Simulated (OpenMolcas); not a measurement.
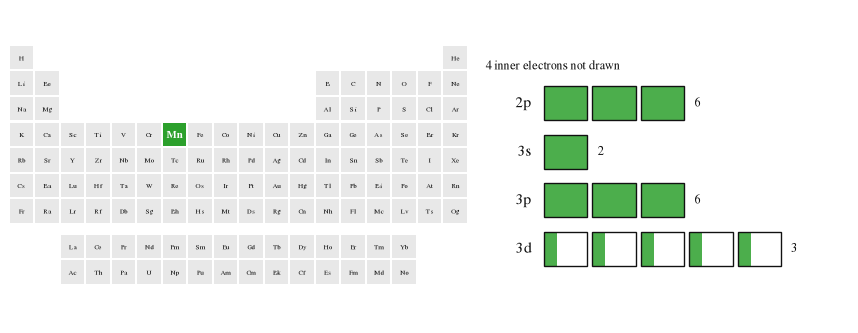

**Figure 1.** Left, the place of manganese in the periodic table; right, the outer shells of the leading configuration of the lowest level: a box for each of the 2l + 1 orbitals, shaded by the share of the shell that is filled, with the electron count at the right.

**Multiconfigurational calculation for Mn⁴⁺**

Mn⁴⁺, among 5 point charges of −0.5 e at 1.83 Å, trigonal bipyramid (D3h), axial distortion 1.15, whose field is part of the energies. Computed at this level: state-averaged CASSCF, active space 3 electrons in the shell 3d, basis ANO-RCC-VTZP, DKH2 scalar Hamiltonian, spin-orbit coupling by RASSI with atomic mean-field integrals (OpenMolcas).

Results in brief:

- outcome: converged
- energy of the lowest spin-free term: −1156.30241 hartree
- energy of the lowest spin-orbit level: −1156.30526 hartree
- largest spread among components of a term: 0.0 cm⁻¹
- hardware: 1 CPU thread, shared host
- wall time: 11 s

Remarks:

Without dynamic correlation the splittings between terms come out too large, often by 20 to 50 %. Caveats: point charges lack covalency, field too small at true ligand charges.

Input file:
```
&GATEWAY
Coord
1

Mn 0.0 0.0 0.0
Basis=ANO-RCC-VTZP
Group=NoSym
NoMove
AngMom=0.0 0.0 0.0
AMFI
XField
5 Angstrom 0
1.830000 0.000000 0.000000 -0.500000
-0.915000 1.584826 0.000000 -0.500000
-0.915000 -1.584826 0.000000 -0.500000
0.000000 0.000000 2.104500 -0.500000
0.000000 0.000000 -2.104500 -0.500000
&SEWARD
&RASSCF
FileOrb=start.orb
Symmetry=1
Spin=4
nActEl=3 0 0
Inactive=9
Ras2=5
CIRoot=10 10 1
SDav=10
CIMx=300
Iter=120 100
PrWF=0.3
OrbListing=Nothing
MaxOrb=0
>>> COPY $Project.JobIph JOB001
&RASSCF
FileOrb=start.orb
Symmetry=1
Spin=2
nActEl=3 0 0
Inactive=9
Ras2=5
CIRoot=40 40 1
SDav=40
CIMx=300
Iter=120 100
PrWF=0.3
OrbListing=Nothing
MaxOrb=0
>>> COPY $Project.JobIph JOB002
&RASSI
NrOfJobIphs=2 10 40
1 2 3 4 5 6 7 8 9 10
1 2 3 4 5 6 7 8 9 10 11 12 13 14 15 16 17 18 19 20 21 22 23 24 25 26 27
28 29 30 31 32 33 34 35 36 37 38 39 40
IphNames
JOB001
JOB002
EJob
SpinOrbit
DIPRint=1.0
SOCoupling=1000.0
Subsets=2
Property=9
'ANGMOM' 1 'ANGMOM' 2 'ANGMOM' 3 'MLTPL  1' 1 'MLTPL  1' 2 'MLTPL  1' 3
'AMFI' 1 'AMFI' 2 'AMFI' 3
SOProperty=3
'ANGMOM' 1 'ANGMOM' 2 'ANGMOM' 3
```

The file start.orb holds starting orbitals from an earlier step. A driver script formed the levels outside the program, from RASSI's spin-orbit matrix and the active-space energies, averaged over the components of each term or state.

Output (extracts):
```
--- SEWARD ---
Basis set label: MN.ANO-RCC...6S5P3D2F1G.

      Electronic valence basis set:
      ------------------
      Associated Effective Charge  25.000000 au
      Associated Actual Charge     25.000000 au
      Nuclear Model: Point charge

      Shell  nPrim  nBasis  Cartesian Spherical Contaminant
         s      21       6        X
         p      15       5        X
         d      10       3                 X
         f       6       2                 X
         g       4       1                 X
                  Relativistic Douglas-Kroll-Hess integrals:
                    - DKH order of Hamiltonian: 2
                    - DKH order of Properties : 0
                  Atomic mean-field integrals
--- RASSCF ---
Wave function specifications:
      -----------------------------

      Number of closed shell electrons          18
      Number of electrons in active shells       3
      Max number of holes in RAS1 space          0
      Max nr of electrons in RAS3 space          0
      Number of inactive orbitals                9
      Number of active orbitals                  5
      Number of secondary orbitals              45
      Spin quantum number                      1.5
      State symmetry                             1
Orbital specifications:
      -----------------------

      Symmetry species                           1
                                                 a
      Frozen orbitals                            0
      Inactive orbitals                          9
      Active orbitals                            5
      RAS1 orbitals                              0
      RAS2 orbitals                              5
      RAS3 orbitals                              0
      Secondary orbitals                        45
      Deleted orbitals                           0
      Number of basis functions                 59
      Number of CSFs                            10
      Number of root(s) required                10
      Iter CI   SX   CI       RASSCF       Energy    max ROT     max BLB   max BLB  Level Ln srch  Step   QN
          iter iter root      energy       change     param      element    value   shift minimum  type update
 Nr of preliminary CI iterations:   1
      Total energies have been shifted. Add                -1000.00 au
        1   1   10    0  -155.85469024    0.00E+00  -2.27E-01*   8  22 1 -5.90E-01*  0.00   0.00    SX    NO
        2   1   11    0  -156.24843950   -3.94E-01*  3.06E-02    9  23 1  2.26E-01*  0.00   0.00    SX    NO
        3   1   10    0  -156.26907099   -2.06E-02*  2.21E-02    8  22 1 -6.79E-02*  0.00   0.00    SX    NO
        4   1    9    0  -156.27237636   -3.31E-03* -1.07E-02    9  23 1  3.34E-02*  0.00   0.00    SX    NO
        5   1    9    0  -156.27299891   -6.23E-04*  3.73E-03    8  22 1 -1.44E-02*  0.00   0.68    QN   YES
        6   1    7    0  -156.27316880   -1.70E-04*  1.27E-04    8  22 1 -2.84E-04*  0.00   1.02    QN   YES
        7   1    6    0  -156.27316893   -1.24E-07*  2.68E-05    6  17 1 -4.01E-05   0.00   0.87    QN   YES
        8   1    5    0  -156.27316893   -6.00E-09  -4.27E-06    6  17 1 -6.31E-06   0.00   0.94    QN   YES
      Convergence after  8 iterations
        9   1    5    0  -156.27316893   -7.30E-11  -4.27E-06    8  10 1 -8.00E-07   0.00   0.94    QN   YES
      Natural orbitals and occupation numbers for root  1
      sym 1:   0.000000   1.000000   0.000000   1.000000   1.000000
      Natural orbitals and occupation numbers for root  2
      sym 1:   1.000000   1.000000   0.000000   1.000000  -0.000000
      Natural orbitals and occupation numbers for root  3
      sym 1:   0.700160   0.700160   1.000000   0.299840   0.299840
::    RASSCF root number  1 Total energy:  -1156.30240712
::    RASSCF root number  2 Total energy:  -1156.30240712
::    RASSCF root number  3 Total energy:  -1156.30000513
::    RASSCF root number  4 Total energy:  -1156.30000513
::    RASSCF root number  5 Total energy:  -1156.29999192
::    RASSCF root number  6 Total energy:  -1156.29997811
::    RASSCF root number  7 Total energy:  -1156.29860115
::    RASSCF root number  8 Total energy:  -1156.21029359
::    RASSCF root number  9 Total energy:  -1156.20900004
::    RASSCF root number 10 Total energy:  -1156.20900004
--- RASSCF ---
Wave function specifications:
      -----------------------------

      Number of closed shell electrons          18
      Number of electrons in active shells       3
      Max number of holes in RAS1 space          0
      Max nr of electrons in RAS3 space          0
      Number of inactive orbitals                9
      Number of active orbitals                  5
      Number of secondary orbitals              45
      Spin quantum number                      0.5
      State symmetry                             1
Orbital specifications:
      -----------------------

      Symmetry species                           1
                                                 a
      Frozen orbitals                            0
      Inactive orbitals                          9
      Active orbitals                            5
      RAS1 orbitals                              0
      RAS2 orbitals                              5
      RAS3 orbitals                              0
      Secondary orbitals                        45
      Deleted orbitals                           0
      Number of basis functions                 59
      Number of CSFs                            40
      Number of root(s) required                40
      Iter CI   SX   CI       RASSCF       Energy    max ROT     max BLB   max BLB  Level Ln srch  Step   QN
          iter iter root      energy       change     param      element    value   shift minimum  type update
 Nr of preliminary CI iterations:   1
      Total energies have been shifted. Add                -1000.00 au
        1   1    9    0  -156.14010989    0.00E+00  -1.35E-02   13  30 1 -1.25E-02*  0.00   0.00    SX    NO
        2   1    9    0  -156.14083821   -7.28E-04* -4.03E-03    8  21 1 -1.28E-02*  0.00   0.00    SX    NO
        3   1    8    0  -156.14091745   -7.92E-05*  2.05E-03    9  22 1  4.49E-03*  0.00   0.00    SX    NO
        4   1    7    0  -156.14093299   -1.55E-05* -9.01E-04    9  22 1 -2.30E-03*  0.00   0.00    SX    NO
        5   1    7    0  -156.14093632   -3.33E-06*  2.85E-04    9  22 1  1.05E-03*  0.00   0.68    QN   YES
        6   1    4    0  -156.14093723   -9.11E-07*  1.53E-06    6  17 1  3.34E-06   0.00   1.00    QN   YES
        7   1    3    0  -156.14093723   -1.05E-11  -2.51E-07    6  17 1  3.75E-07   0.00   0.87    QN   YES
      Convergence after  7 iterations
        8   1    3    0  -156.14093723   -3.87E-12  -2.51E-07    3  23 1  3.67E-08   0.00   0.87    QN   YES
      Natural orbitals and occupation numbers for root  1
      sym 1:   0.752212   0.481420   0.532736   0.752212   0.481420
      Natural orbitals and occupation numbers for root  2
      sym 1:   0.726677   0.510241   0.412352   0.663232   0.687497
      Natural orbitals and occupation numbers for root  3
      sym 1:   0.687497   0.510449   0.412225   0.663151   0.726677
::    RASSCF root number  1 Total energy:  -1156.20842359
::    RASSCF root number  2 Total energy:  -1156.20816820
::    RASSCF root number  3 Total energy:  -1156.20816820
::    RASSCF root number  4 Total energy:  -1156.20793529
::    RASSCF root number  5 Total energy:  -1156.20793529
::    RASSCF root number  6 Total energy:  -1156.20766094
::    RASSCF root number  7 Total energy:  -1156.20766094
::    RASSCF root number  8 Total energy:  -1156.20712893
::    RASSCF root number  9 Total energy:  -1156.20711771
::    RASSCF root number 10 Total energy:  -1156.17967609
::    RASSCF root number 11 Total energy:  -1156.17940815
::    RASSCF root number 12 Total energy:  -1156.17940815
::    RASSCF root number 13 Total energy:  -1156.17813380
::    RASSCF root number 14 Total energy:  -1156.17813380
::    RASSCF root number 15 Total energy:  -1156.17726322
::    RASSCF root number 16 Total energy:  -1156.17726322
::    RASSCF root number 17 Total energy:  -1156.17723442
::    RASSCF root number 18 Total energy:  -1156.17722017
::    RASSCF root number 19 Total energy:  -1156.17715600
::    RASSCF root number 20 Total energy:  -1156.17715599
::    RASSCF root number 21 Total energy:  -1156.17669065
::    RASSCF root number 22 Total energy:  -1156.17657416
::    RASSCF root number 23 Total energy:  -1156.17657416
::    RASSCF root number 24 Total energy:  -1156.16701059
::    RASSCF root number 25 Total energy:  -1156.16701059
::    RASSCF root number 26 Total energy:  -1156.16682756
::    RASSCF root number 27 Total energy:  -1156.16682756
::    RASSCF root number 28 Total energy:  -1156.16615476
::    RASSCF root number 29 Total energy:  -1156.08816136
::    RASSCF root number 30 Total energy:  -1156.08816135
--- RASSI ---
SPIN-FREE ENERGIES:
  (Shifted by EMIN (a.u.) =      -1156.3024071187)

 SF State       Relative EMIN(au)   Rel lowest level(eV)    D:o, cm**(-1)      L_eff

     1             0.0000000000        0.0000000000              0.0000         3.0
     2             0.0000000022        0.0000000592              0.0005         3.0
     3             0.0024019883        0.0653614317            527.1755         3.0
     4             0.0024019892        0.0653614548            527.1757         3.0
     5             0.0024152026        0.0657210104            530.0757         3.0
     6             0.0024290070        0.0660966481            533.1054         3.0
     7             0.0038059725        0.1035657865            835.3144         3.0
     8             0.0921135289        2.5065368128          20216.5828         1.0
     9             0.0934070809        2.5417361558          20500.4846         1.0
    10             0.0934070824        2.5417361981          20500.4850         1.0
    11             0.0939835241        2.5574219737          20626.9993         4.0
    12             0.0942389189        2.5643716208          20683.0520         4.0
    13             0.0942389189        2.5643716208          20683.0520         4.0
    14             0.0944718331        2.5707095411          20734.1708         4.0
    15             0.0944718331        2.5707095411          20734.1708         4.0
    16             0.0947461796        2.5781748887          20794.3828         4.0
    17             0.0947461804        2.5781749104          20794.3830         4.0
    18             0.0952781843        2.5926514740          20911.1444         4.0
    19             0.0952894112        2.5929569739          20913.6084         4.0
    20             0.1227310287        3.3396814264          26936.3473         4.3
    21             0.1229989664        3.3469723829          26995.1528         4.1
    22             0.1229989670        3.3469723976          26995.1529         4.1
    23             0.1242733171        3.3816492321          27274.8405         5.0
    24             0.1242733180        3.3816492573          27274.8407         5.0
    25             0.1251439003        3.4053390077          27465.9114         5.0
    26             0.1251439003        3.4053390077          27465.9114         5.0
    27             0.1251727007        3.4061227067          27472.2323         5.0
    28             0.1251869526        3.4065105192          27475.3603         5.0
    29             0.1252511236        3.4082567016          27489.4442         2.8
    30             0.1252511236        3.4082567016          27489.4442         2.8
    31             0.1257164700        3.4209194218          27591.5759         2.6
    32             0.1258329600        3.4240892764          27617.1425         5.0
    33             0.1258329600        3.4240892764          27617.1425         5.0
    34             0.1353965295        3.6843272612          29716.1034         2.1
    35             0.1353965300        3.6843272737          29716.1035         2.1
    36             0.1355795624        3.6893078396          29756.2745         2.0
    37             0.1355795632        3.6893078601          29756.2746         2.0
    38             0.1362523580        3.7076155416          29903.9361         2.0
    39             0.2142457634        5.8299242201          47021.5099         3.0
    40             0.2142457634        5.8299242201          47021.5099         3.0
Eigenvalues of complex Hamiltonian:
   -----------------------------------
  (Shifted by EMIN (a.u.) =      -1156.3024071187)

 SO State       Relative EMIN(au)   Rel lowest level(eV)    D:o, cm**(-1)     J-value

     1            -0.0028572835        0.0000000000              0.0000         1.9
     2            -0.0028572835        0.0000000000              0.0000         1.9
     3            -0.0026242147        0.0063421263             51.1527         1.2
     4            -0.0026242147        0.0063421263             51.1527         1.2
     5            -0.0011283860        0.0470456991            379.4492         1.4
     6            -0.0011283860        0.0470456991            379.4492         1.4
     7            -0.0001435973        0.0738431633            595.5853         2.3
     8            -0.0001435973        0.0738431633            595.5853         2.3
     9             0.0000128324        0.0780998331            629.9176         2.2
    10             0.0000128324        0.0780998331            629.9176         2.2
    11             0.0010748301        0.1069982616            862.9992         1.8
    12             0.0010748301        0.1069982616            862.9992         1.8
    13             0.0020589926        0.1337786877           1078.9979         2.6
    14             0.0020589926        0.1337786877           1078.9979         2.6
    15             0.0020964649        0.1347983629           1087.2221         3.4
    16             0.0020964649        0.1347983629           1087.2221         3.4
    17             0.0021882096        0.1372948611           1107.3577         3.1
    18             0.0021882096        0.1372948611           1107.3577         3.1
    19             0.0041415484        0.1904479183           1536.0661         2.9
    20             0.0041415484        0.1904479183           1536.0661         2.9
    21             0.0043541095        0.1962320005           1582.7178         3.7
    22             0.0043541095        0.1962320005           1582.7178         3.7
    23             0.0052444905        0.2204605028           1778.1339         1.7
    24             0.0052444905        0.2204605028           1778.1339         1.7
    25             0.0054860333        0.2270332163           1831.1464         4.2
    26             0.0054860333        0.2270332163           1831.1464         4.2
    27             0.0059439295        0.2394932070           1931.6430         4.4
    28             0.0059439295        0.2394932070           1931.6430         4.4
    29             0.0909856861        2.5535972927          20596.1512         0.7
    30             0.0909856861        2.5535972927          20596.1512         0.7
    31             0.0913534941        2.5636058591          20676.8757         0.9
    32             0.0913534941        2.5636058591          20676.8757         0.9
    33             0.0922246376        2.5873108797          20868.0696         1.4
    34             0.0922246376        2.5873108797          20868.0696         1.4
    35             0.0926660440        2.5993221607          20964.9471         3.5
    36             0.0926660440        2.5993221607          20964.9471         3.5
    37             0.0930548460        2.6099020009          21050.2793         1.5
    38             0.0930548460        2.6099020009          21050.2793         1.5
    39             0.0930915337        2.6109003247          21058.3313         3.2
    40             0.0930915337        2.6109003247          21058.3313         3.2
    41             0.0936962852        2.6273564508          21191.0589         2.4
Weights of the five most important spin-orbit-free states for each spin-orbit state.

 SO State  Total energy (au)           Spin-free states, spin, and weights
 -------------------------------------------------------------------------------------------------------
    1        -0.002857       1 1.5  0.3981    2 1.5  0.3981    3 1.5  0.0874    4 1.5  0.0874    7 1.5  0.0283
    2        -0.002857       1 1.5  0.3981    2 1.5  0.3981    3 1.5  0.0874    4 1.5  0.0874    7 1.5  0.0283
    3        -0.002624       1 1.5  0.2931    2 1.5  0.2931    5 1.5  0.1433    6 1.5  0.1428    4 1.5  0.0577
    4        -0.002624       1 1.5  0.2931    2 1.5  0.2931    5 1.5  0.1433    6 1.5  0.1428    4 1.5  0.0577
    5        -0.001128       2 1.5  0.3206    1 1.5  0.3206    5 1.5  0.1290    6 1.5  0.1281    3 1.5  0.0506
    6        -0.001128       2 1.5  0.3206    1 1.5  0.3206    5 1.5  0.1290    6 1.5  0.1281    3 1.5  0.0506
    7        -0.000144       3 1.5  0.3031    4 1.5  0.3031    7 1.5  0.2950    1 1.5  0.0491    2 1.5  0.0491
    8        -0.000144       3 1.5  0.3031    4 1.5  0.3031    7 1.5  0.2950    1 1.5  0.0491    2 1.5  0.0491
    9         0.000013       5 1.5  0.3257    6 1.5  0.3240    4 1.5  0.0912    3 1.5  0.0912    2 1.5  0.0587
   10         0.000013       5 1.5  0.3257    6 1.5  0.3240    4 1.5  0.0912    3 1.5  0.0912    2 1.5  0.0587
   11         0.001075       2 1.5  0.3693    1 1.5  0.3693    5 1.5  0.1316    6 1.5  0.1294   19 0.5  0.0002
   12         0.001075       2 1.5  0.3693    1 1.5  0.3693    5 1.5  0.1316    6 1.5  0.1294   19 0.5  0.0002
```

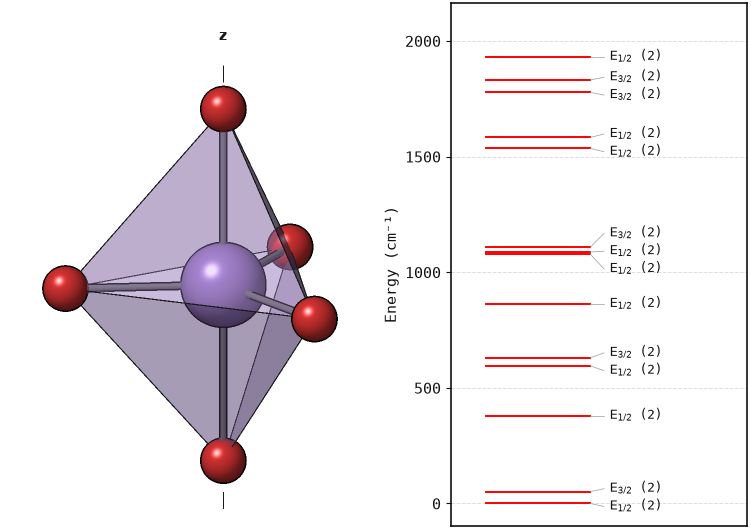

**Figure 2.** Mn⁴⁺ (3d³) among 5 point charges of −0.5 e at 1.83 Å, arranged as: trigonal bipyramid (D3h), axial distortion 1.15, with its levels. Labels give the representation in O, Td, D4 or D3 as the site allows (double group for half-integer spin) where it could be assigned and, in brackets, the degeneracy; spin-free states, where drawn, share the zero of the spin-orbit levels. The ground level is E₁/₂, a Kramers doublet, 100 % from states of spin multiplicity 4. Its principal g values are 0.59, 0.59 and 1.52, easy-axis. The next level lies at 51 cm⁻¹ (E₃/₂).
